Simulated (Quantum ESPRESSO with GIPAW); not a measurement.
# Strain and magnetic shielding in AlN

AlN, hexagonal, space group P6₃mc (No. 186). The magnetic shielding tensors come from a GIPAW calculation (PBEsol, Quantum ESPRESSO), with the atoms relaxed in each cell. The cell was strained along its z axis alone, from −2.0 to 2.0 %. Lines are parabolas through the points.

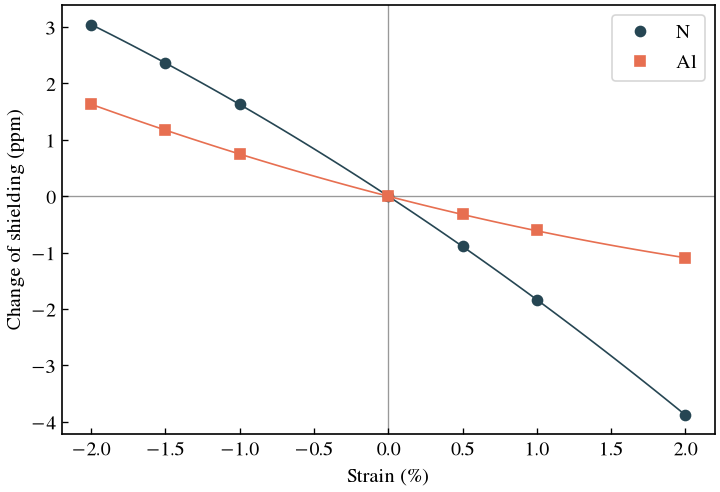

```
strain (%)  mean bond at N (Å)  N (ppm)  Al (ppm)
      −2.0               1.882    112.6     441.4
      −1.5               1.885    111.9     441.0
      −1.0               1.888    111.2     440.5
       0.0               1.894    109.5     439.8
       0.5               1.897    108.7     439.5
       1.0               1.900    107.7     439.2
       2.0               1.906    105.7     438.7
```

N moves more, by −1.7 ppm for 1 % of strain near zero. The shift changes the opposite way, as it counts down from a reference: δ = σ(reference) − σ. Zero strain is the given cell, which needn't be this functional's own rest cell.

Wall times in the study that this comes from, which may hold more runs than are used here (PBEsol, AlN, 4 atoms, k-mesh 7×7×4, cutoff 55 Ry), all on 4 MPI ranks of Arm Neoverse V1, shared host:

| program | run | runs | wall time |
| --- | --- | --- | --- |
| Quantum ESPRESSO's pw.x | SCF | 7 | 8.4 to 11 s each |
| Quantum ESPRESSO's gipaw.x | NMR shieldings | 7 | 43 to 44 s each |

Each time is that of one step. Some steps read the files of earlier runs, which need not all be listed here.

[This study's Quantum ESPRESSO runs used a patched development version (8.0dev).]
